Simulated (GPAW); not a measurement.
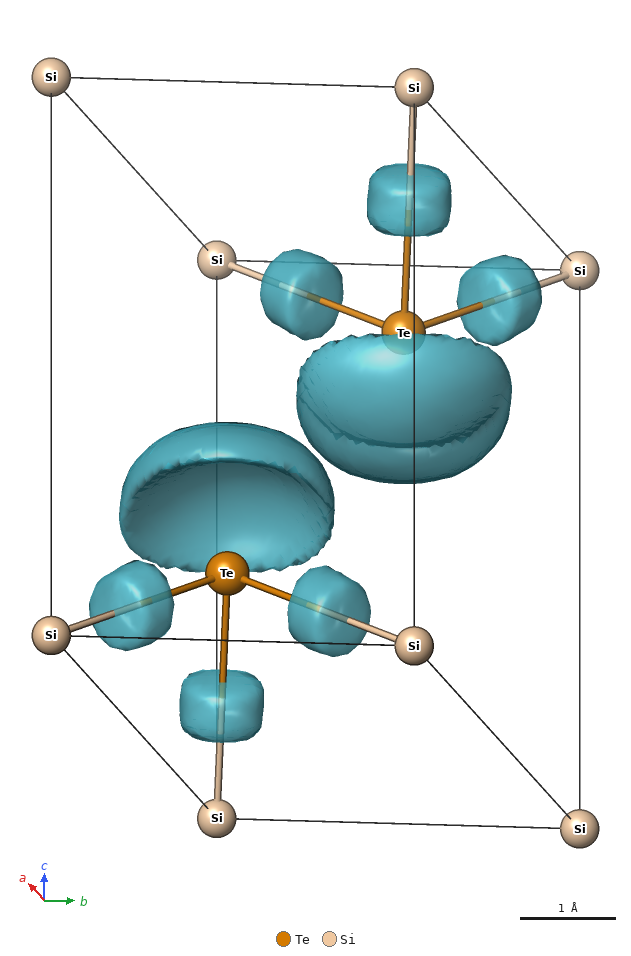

SiTe2. Isosurface of the electron localisation function at 0.7 (cyan), seen at an oblique angle. Only the valence region is drawn (cores and ρ < 0.01 e/Å³ removed). Sticks mark near contacts.

Space group P-3m1; a structure from a database of computed crystals, not necessarily the ambient phase; computed pressure about −3 GPa in this cell.

All numbers below come from GPAW 26.7.0, GPAW Kohn-Sham DFT of a periodic cell, r2SCAN with D3(BJ), GPAW PAW data sets (gpaw-data 1.2.1).

```xyz
3
Lattice="3.8505 0.0000 0.0000 -1.9252 3.3346 0.0000 0.0000 0.0000 7.1722" Properties=species:S:1:pos:R:3 pbc="T T T"
Te    1.9253    1.1115    1.6252
Te    0.0000    2.2231    5.5471
Si    0.0000    0.0000    0.0000
```

Describe the localisation domains.

Answer. The ELF exceeds this value in six regions between bonded Si–Te atoms (shared pairs) and two lobes on Te, pointing away from the bonds (lone pairs), counted in one cell of 3 atoms. Any copies at cell faces, edges or corners count once. Profiles from the grid: Si–Te (2.75 Å): the ELF peaks at about 0.80 between the atoms.

The GPAW run behind this (3 atoms in its input) took 2.4 min of wall time on one thread of Arm Neoverse V2. The host was shared with other jobs, which can slow a run.
